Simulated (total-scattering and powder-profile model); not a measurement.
# When intensities mislead: texture in Fe₂CoSe₄

Fe₂CoSe₄ (space group Cm, No. 8), with a = 12.119 Å, b = 3.546 Å, c = 6.184 Å and β = 119.2° (computed by DFT). The lines were simulated for Co Kα₁ and Kα₂ radiation, once for crystallites that point in all directions alike and once for a sample with a preferred orientation. Lines that stand closer than their width are drawn as one, and each pattern is scaled to its own strongest.

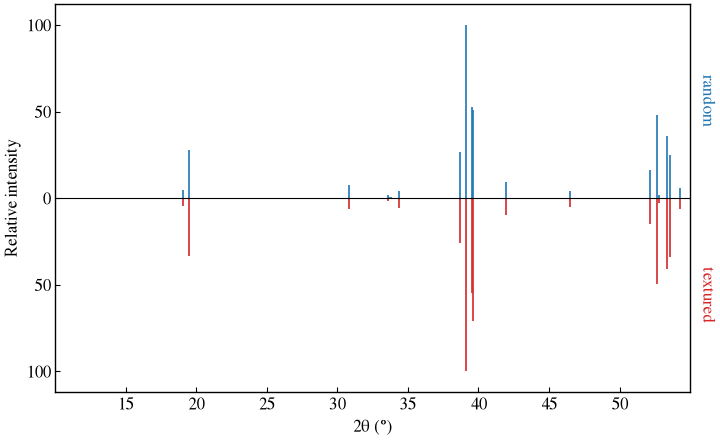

The clearest sign is the peak at 39.6°, (402̄): 51 % of the strongest in the random powder, 71 % in the textured one. The texture follows the March–Dollase function with parameter 1.2, over 1: crystallites lie mostly with (111) planes standing on the sample's surface, as needles do, and reflections of planes near to (111) lose. Positions don't change, so such a pattern still fits the lattice but not the intensities that the structure alone would give. Whether Fe₂CoSe₄ takes this structure at room conditions isn't tested here.
